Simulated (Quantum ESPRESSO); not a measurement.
# Collinear magnetic orders of KCo2Se2 with Quantum ESPRESSO, part 2 of 2

Wanted: the moments of KCo2Se2 and the energy of each order that was tried.

Quantum ESPRESSO 7.5; LDA with U = 3.5 eV on Co d (ortho-atomic projectors); plane waves with GBRV 1.5 LDA potentials, no spin-orbit coupling.

So far, absolute magnetization (μB): step 2 (run 1, typed as ferro ++) 4.69.

## 3. Run 2 (antiferro +−)

pw.in

```
&CONTROL
  calculation = 'scf'
  prefix = 'pwscf'
  outdir = './tmp'
  pseudo_dir = './pseudo'
  disk_io = 'nowf'
/
&SYSTEM
  ibrav = 0
  celldm(1) = 8
  nat = 5
  ntyp = 4
  ecutwfc = 40
  ecutrho = 280
  nbnd = 37
  occupations = 'smearing'
  smearing = 'fd'
  degauss = 0.00734986
  nspin = 2
  starting_magnetization(1) = 0
  starting_magnetization(2) = 0.1765
  starting_magnetization(3) = -0.1765
  starting_magnetization(4) = 0
/
&ELECTRONS
  conv_thr = 1d-08
  electron_maxstep = 150
  mixing_beta = 0.3
/
ATOMIC_SPECIES
K      39.0983 k_lda_v1.4.uspp.F.UPF
Co1    58.9332 co_lda_v1.2.uspp.F.UPF
Co2    58.9332 co_lda_v1.2.uspp.F.UPF
Se     78.9710 se_lda_v1.uspp.F.UPF
CELL_PARAMETERS alat
  -0.4603387012534    0.4603387012534    1.5756229346634
   0.4603387012534   -0.4603387012534    1.5756229346634
   0.4603387012534    0.4603387012534   -1.5756229346634
ATOMIC_POSITIONS crystal
K       0.0000000000    0.0000000000    0.0000000000
Co1     0.2500000000    0.7500000000    0.5000000000
Co2     0.7500000000    0.2500000000    0.5000000000
Se      0.3490740000    0.3490740000    0.0000000000
Se      0.6509260000    0.6509260000    0.0000000000
K_POINTS automatic
8 8 8 0 0 0
HUBBARD {ortho-atomic}
U Co1-3d 3.5000
U Co2-3d 3.5000
```

Started as:

```
OMP_NUM_THREADS=1 mpirun -n 4 pw.x -nk 4 -in pw.in > pw.out
```

Output:

```text
[banner, memory and clock lines left out]
Program PWSCF v.7.5 starts

     Message from routine setup:
     using ibrav=0 with symmetry is DISCOURAGED, use correct ibrav instead

     bravais-lattice index     =            0
     lattice parameter (alat)  =       8.0000  a.u.
     unit-cell volume          =     683.8128 (a.u.)^3
     number of atoms/cell      =            5
     number of atomic types    =            4
     number of electrons       =        55.00
     number of Kohn-Sham states=           37
     kinetic-energy cutoff     =      40.0000  Ry
     charge density cutoff     =     280.0000  Ry
     scf convergence threshold =      1.0E-08
     mixing beta               =       0.3000
     number of iterations used =            8  plain     mixing
     Exchange-correlation= SLA  PZ   NOGX NOGC
                           (   1   1   0   0   0   0   0)
     Hubbard projectors: ortho-atomic
     Hubbard parameters of DFT+U (Dudarev formulation) in eV:
     U(Co1-3d) =  3.5000
     U(Co2-3d) =  3.5000

     Internal variables: lda_plus_u =T, lda_plus_u_kind = 0

     Internal variables: orbital_resolved =F, hub_pot_fix =F, apply_U = F

     celldm(1)=   8.000000  celldm(2)=   0.000000  celldm(3)=   0.000000
     celldm(4)=   0.000000  celldm(5)=   0.000000  celldm(6)=   0.000000

     crystal axes: (cart. coord. in units of alat)
               a(1) = (  -0.460339   0.460339   1.575623 )
               a(2) = (   0.460339  -0.460339   1.575623 )
               a(3) = (   0.460339   0.460339  -1.575623 )

     reciprocal axes: (cart. coord. in units 2 pi/alat)
               b(1) = (  0.000000  1.086157  0.317335 )
               b(2) = (  1.086157  0.000000  0.317335 )
               b(3) = (  1.086157  1.086157  0.000000 )

     PseudoPot. # 1 for K  read from file:
     k_lda_v1.4.uspp.F.UPF
     Pseudo is Ultrasoft + core correction, Zval =  9.0

     PseudoPot. # 2 for Co read from file:
     co_lda_v1.2.uspp.F.UPF
     Pseudo is Ultrasoft + core correction, Zval = 17.0

     PseudoPot. # 3 for Co read from file:
     co_lda_v1.2.uspp.F.UPF
     Pseudo is Ultrasoft + core correction, Zval = 17.0

     PseudoPot. # 4 for Se read from file:
     se_lda_v1.uspp.F.UPF
     Pseudo is Ultrasoft + core correction, Zval =  6.0

     atomic species   valence    mass     pseudopotential
     K                 9.00    39.09830     K ( 1.00)
     Co1              17.00    58.93320     Co( 1.00)
     Co2              17.00    58.93320     Co( 1.00)
     Se                6.00    78.97100     Se( 1.00)

     Starting magnetic structure
     atomic species   magnetization
     K               0.000
     Co1             0.176
     Co2            -0.176
     Se              0.000

      8 Sym. Ops. (no inversion) found

   Cartesian axes

     site n.     atom                  positions (alat units)
         1        K      tau(   1) = (   0.0000000   0.0000000   0.0000000  )
         2        Co1    tau(   2) = (   0.4603387  -0.0000000   0.7878115  )
         3        Co2    tau(   3) = (  -0.0000000   0.4603387   0.7878115  )
         4        Se     tau(   4) = (   0.0000000   0.0000000   1.1000180  )
         5        Se     tau(   5) = (   0.0000000   0.0000000   2.0512279  )

     number of k points=    59  Fermi-Dirac smearing, width (Ry)=  0.0073
                       cart. coord. in units 2pi/alat
        k(    1) = (   0.0000000   0.0000000   0.0000000), wk =   0.0019531
        k(    2) = (   0.1357696   0.1357696   0.0000000), wk =   0.0078125
        k(    3) = (   0.2715392   0.2715392   0.0000000), wk =   0.0078125
        k(    4) = (   0.4073088   0.4073088   0.0000000), wk =   0.0078125
        k(    5) = (  -0.5430784  -0.5430784   0.0000000), wk =   0.0039062
        [... 54 further k-points ...]

     Dense  grid:    54131 G-vectors     FFT dimensions: (  75,  75,  75)

     Smooth grid:    23407 G-vectors     FFT dimensions: (  60,  60,  60)

     Check: negative core charge=   -0.000015
     Generating pointlists ...
     new r_m :   0.3326 (alat units)  2.6606 (a.u.) for type    1
     new r_m :   0.2294 (alat units)  1.8355 (a.u.) for type    2
     new r_m :   0.2294 (alat units)  1.8355 (a.u.) for type    3
     new r_m :   0.2294 (alat units)  1.8355 (a.u.) for type    4

     Initial potential from superposition of free atoms

     starting charge      52.4971, renormalised to      55.0000

     STARTING HUBBARD OCCUPATIONS:

     =================== HUBBARD OCCUPATIONS ===================
     ------------------------ ATOM    2 ------------------------
     Tr[ns(  2)] (up, down, total) =   5.00000  2.00000  7.00000
     Atomic magnetic moment for atom   2 =   3.00000
     [... lines left out ...]
     ------------------------ ATOM    3 ------------------------
     Tr[ns(  3)] (up, down, total) =   2.00000  5.00000  7.00000
     Atomic magnetic moment for atom   3 =  -3.00000
     [... lines left out ...]
     Number of occupied Hubbard levels =   14.0000

     Atomic wfc used for Hubbard projectors are orthogonalized

     Starting wfcs are   42 randomized atomic wfcs

     Self-consistent Calculation

     iteration #  1     ecut=    40.00 Ry     beta= 0.30
     Davidson diagonalization with overlap
     ethr =  1.00E-02,  avg # of iterations =  5.3

     =================== HUBBARD OCCUPATIONS ===================
     ------------------------ ATOM    2 ------------------------
     Tr[ns(  2)] (up, down, total) =   3.70766  0.88085  4.58851
     Atomic magnetic moment for atom   2 =   2.82681
     [... lines left out ...]
     ------------------------ ATOM    3 ------------------------
     Tr[ns(  3)] (up, down, total) =   0.88388  3.70622  4.59010
     Atomic magnetic moment for atom   3 =  -2.82233
     [... lines left out ...]
     Number of occupied Hubbard levels =    9.1786

     total energy              =    -731.43307151 Ry
     estimated scf accuracy    <      23.67991186 Ry

     total magnetization       =     0.01 Bohr mag/cell
     absolute magnetization    =     5.91 Bohr mag/cell

     iteration #  2     ecut=    40.00 Ry     beta= 0.30
     Davidson diagonalization with overlap
     ethr =  1.00E-02,  avg # of iterations =  3.6

     total energy              =    -737.79967715 Ry
     estimated scf accuracy    <      30.28168813 Ry

     total magnetization       =    -0.00 Bohr mag/cell
     absolute magnetization    =     0.37 Bohr mag/cell

     [... further iterations left out ...]

     iteration # 20     ecut=    40.00 Ry     beta= 0.30
     Davidson diagonalization with overlap
     ethr =  8.41E-11,  avg # of iterations =  2.3

     total energy              =    -739.84794413 Ry
     estimated scf accuracy    <       0.00000001 Ry

     total magnetization       =    -0.00 Bohr mag/cell
     absolute magnetization    =     4.04 Bohr mag/cell

     iteration # 21     ecut=    40.00 Ry     beta= 0.30
     Davidson diagonalization with overlap
     ethr =  2.45E-11,  avg # of iterations =  4.0

     Magnetic moment per site  (integrated on atomic sphere of radius R)
     atom   1 (R=0.333)  charge=  8.0486  magn= -0.0000
     atom   2 (R=0.229)  charge= 15.3238  magn=  1.8546
     atom   3 (R=0.229)  charge= 15.3238  magn= -1.8547
     atom   4 (R=0.229)  charge=  3.4109  magn= -0.0000
     atom   5 (R=0.229)  charge=  3.4109  magn= -0.0000

     End of self-consistent calculation

     =================== HUBBARD OCCUPATIONS ===================
     ------------------------ ATOM    2 ------------------------
     Tr[ns(  2)] (up, down, total) =   4.81244  2.92051  7.73294
     Atomic magnetic moment for atom   2 =   1.89193
     [... lines left out ...]
     ------------------------ ATOM    3 ------------------------
     Tr[ns(  3)] (up, down, total) =   2.92044  4.81247  7.73292
     Atomic magnetic moment for atom   3 =  -1.89203
     [... lines left out ...]
     Number of occupied Hubbard levels =   15.4659

     Number of k-points >= 100: set verbosity='high' to print the bands.

     the Fermi energy is     9.0745 ev

!    total energy              =    -739.84794413 Ry
     estimated scf accuracy    <          2.8E-09 Ry
     smearing contrib. (-TS)   =      -0.00537766 Ry
     internal energy E=F+TS    =    -739.84256647 Ry

     The total energy is F=E-TS. E is the sum of the following terms:
     one-electron contribution =    -659.85457365 Ry
     hartree contribution      =     350.79280571 Ry
     xc contribution           =    -132.44457112 Ry
     ewald contribution        =    -298.57658424 Ry
     Hubbard energy            =       0.24035682 Ry

     total magnetization       =    -0.00 Bohr mag/cell
     absolute magnetization    =     4.04 Bohr mag/cell

     convergence has been achieved in  21 iterations
```

The job ended after 4 min (4 MPI ranks of Intel Xeon Platinum 8559C (Emerald Rapids), shared host; peak memory 0.91 GiB; 16 min of CPU time).

Spin moment in the atom's sphere by atom:

| atom | spin moment in the atom's sphere (μB) |
| --- | --- |
| K1 | 0.00 |
| Co2 | 1.85 |
| Co3 | -1.85 |
| Se4 | 0.00 |
| Se5 | 0.00 |

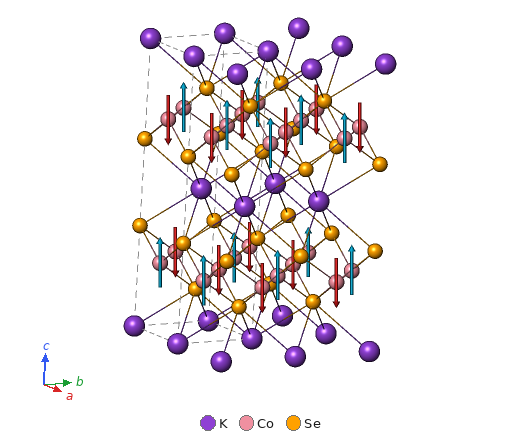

Spin moment in the atom's sphere as arrows, the longest 1.85 μB. Up and down stand for the sign. Arrows give size and sign along the axis of quantisation, drawn up and down the page. The two directions have two colours. 2×2×1 conventional cells are drawn. Some periodic images of atoms are drawn too.

Read from the output:

- smearing term TS: 0.07317 eV
- magnetization: 0 μB
- absolute magnetization: 4.039 μB
- final state: antiferromagnetic

## 4. Run 3, typed as no spin polarisation

pw.in

```
&CONTROL
  calculation = 'scf'
  prefix = 'pwscf'
  outdir = './tmp'
  pseudo_dir = './pseudo'
  disk_io = 'nowf'
/
&SYSTEM
  ibrav = 0
  celldm(1) = 8
  nat = 5
  ntyp = 3
  ecutwfc = 40
  ecutrho = 280
  nbnd = 37
  occupations = 'smearing'
  smearing = 'fd'
  degauss = 0.00734986
/
&ELECTRONS
  conv_thr = 1d-08
  electron_maxstep = 150
  mixing_beta = 0.3
/
ATOMIC_SPECIES
K      39.0983 k_lda_v1.4.uspp.F.UPF
Co     58.9332 co_lda_v1.2.uspp.F.UPF
Se     78.9710 se_lda_v1.uspp.F.UPF
CELL_PARAMETERS alat
  -0.4603387012534    0.4603387012534    1.5756229346634
   0.4603387012534   -0.4603387012534    1.5756229346634
   0.4603387012534    0.4603387012534   -1.5756229346634
ATOMIC_POSITIONS crystal
K       0.0000000000    0.0000000000    0.0000000000
Co      0.2500000000    0.7500000000    0.5000000000
Co      0.7500000000    0.2500000000    0.5000000000
Se      0.3490740000    0.3490740000    0.0000000000
Se      0.6509260000    0.6509260000    0.0000000000
K_POINTS automatic
8 8 8 0 0 0
HUBBARD {ortho-atomic}
U Co-3d 3.5000
```

Output:

```text
     [... lines left out ...]
Program PWSCF v.7.5 starts
     [... lines left out ...]
     number of atoms/cell      =            5
     [... lines left out ...]
     number of electrons       =        55.00
     number of Kohn-Sham states=           37
     kinetic-energy cutoff     =      40.0000  Ry
     charge density cutoff     =     280.0000  Ry
     scf convergence threshold =      1.0E-08
     [... lines left out ...]
     16 Sym. Ops., with inversion, found
     [... lines left out ...]
     number of k points=    59  Fermi-Dirac smearing, width (Ry)=  0.0073
     [... lines left out ...]
     iteration # 19     ecut=    40.00 Ry     beta= 0.30
     [... lines left out ...]
     Tr[ns(  2)] =   7.93826
     [... lines left out ...]
     Tr[ns(  3)] =   7.93826
     [... lines left out ...]
     the Fermi energy is     8.6719 ev
!    total energy              =    -739.77658439 Ry
     estimated scf accuracy    <          2.9E-09 Ry
     smearing contrib. (-TS)   =      -0.01622471 Ry
     [... lines left out ...]
     convergence has been achieved in  19 iterations
```

Elapsed: 1.7 min, on 4 MPI ranks; peak memory 0.68 GiB; 6.8 min of CPU time.

This step gave:

* smearing term TS: 0.2207 eV
* final state: non-magnetic (no spin polarisation)

## 5. What a mistake does

As a test, an input with a fault in it is run.

Edit pw.in of step 4 so:

```diff
@@ -9,8 +9,8 @@
   ibrav = 0
-  celldm(1) = 8
   nat = 5
   ntyp = 3
+  encut = 500
   ecutwfc = 40
   ecutrho = 280
-  nbnd = 37
+  nbnd = 40
   occupations = 'smearing'
@@ -18,2 +18,6 @@
   degauss = 0.00734986
+  nspin = 2
+  starting_magnetization(1) = 0
+  starting_magnetization(2) = 0.1765
+  starting_magnetization(3) = 0
 /
@@ -21,3 +25,3 @@
   conv_thr = 1d-08
-  electron_maxstep = 150
+  electron_maxstep = 50
   mixing_beta = 0.3
@@ -28,6 +32,6 @@
 Se     78.9710 se_lda_v1.uspp.F.UPF
-CELL_PARAMETERS alat
-  -0.4603387012534    0.4603387012534    1.5756229346634
-   0.4603387012534   -0.4603387012534    1.5756229346634
-   0.4603387012534    0.4603387012534   -1.5756229346634
+CELL_PARAMETERS angstrom
+  -1.9488060000    1.9488060000    6.6702700000
+   1.9488060000   -1.9488060000    6.6702700000
+   1.9488060000    1.9488060000   -6.6702700000
 ATOMIC_POSITIONS crystal
```

Output:

```text
     [... lines left out ...]
Program PWSCF v.7.5 starts
     Error in routine  read_namelists (1):
      bad line in namelist &system: "  encut = 500" (error could be in the previous line)
 %%%%%%%%%%%%%%%%%%%%%%%%%%%%%%%%%%%%%%%%%%%%%%%%%%%%%%%%%%%%%%%%%%%%%%%%%%%%%%
     stopping ...
```

Wall time 0.73 s (4 MPI ranks); peak memory 0.05 GiB.

The input was rejected at the start.

The program's message: “read_namelists (1): bad line in namelist &system: " encut = 500" (error could be in the previous line)”

The fault put into the input: a keyword of another program.

## 6. Ranking

An order is kept where moments of 0.15 μB or more survive with the typed signs; meshes match where a doubled cell samples the same k points as the first cell.

Orders:

| start | final state | typed order kept | energy over the lowest (meV a seeded atom) | largest site moment (μB) | net moment (μB a cell of the first run) | mesh matched | CPU time (s) |
| --- | --- | --- | --- | --- | --- | --- | --- |
| ferro ++ | ferromagnetic | yes | 70.22 | 1.988 | 4.598 | yes | 960.3 |
| antiferro +- | antiferromagnetic | yes | 0 | 1.855 | 0 | yes | 949.6 |
| no spin polarisation | non-magnetic | - | 485.4 | 0 | 0 | yes | 411 |

## 7. Fillings of the first corrected shells

| start | type | spin | occupation numbers |
| --- | --- | --- | --- |
| ferro ++ | Co | up | 0.962 0.962 0.972 0.977 0.980 |
| ferro ++ | Co | down | 0.421 0.496 0.496 0.588 0.875 |
| ferro ++ | Co | up | 0.962 0.962 0.972 0.977 0.980 |
| ferro ++ | Co | down | 0.421 0.496 0.496 0.588 0.875 |
| antiferro +- | Co1 | up | 0.957 0.961 0.961 0.961 0.972 |
| antiferro +- | Co1 | down | 0.182 0.431 0.431 0.934 0.944 |
| antiferro +- | Co2 | up | 0.182 0.431 0.431 0.934 0.944 |
| antiferro +- | Co2 | down | 0.957 0.961 0.961 0.961 0.972 |

## 8. Summary of results

| Item | Value |
| --- | --- |
| moments, largest by run | 1.99, 1.85, 0 μB |
| spread of the energies of the runs with moments | 70.2 meV a seeded atom |

**Reading.** Under a U these runs seem to end in unlike orbital states: the fillings of their corrected shells differ, or their energies lie too far apart for exchange alone. The differences are then no exchange energies, and the ranking says little of the magnetic order. Seeding all runs from one set of occupation matrices is the usual remedy. Energies are free energies at an electronic temperature of 1160 K, which lowers moments and differences where the moments are itinerant. Degenerate orbitals of a corrected shell are partly filled. Whether a state of lower symmetry lies under this one was not tested; under a U it often does.

[Logs and program files are shortened in this print: banners, set-up blocks, solver, clock and traceback lines can be left out without a mark of their own.]

[Logs are printed without paths, hosts, clocks, repeated set-up lines and the standing remarks that a program may print on its own settings, such as how far it seeks lower states.]

[Hosts, paths, dates, database ids (printed as entryN), source tags and the programs' standing remarks are cut or masked in the printed files.]

[Where a cell is said to come from a database of computed structures, the database is the Materials Project.]
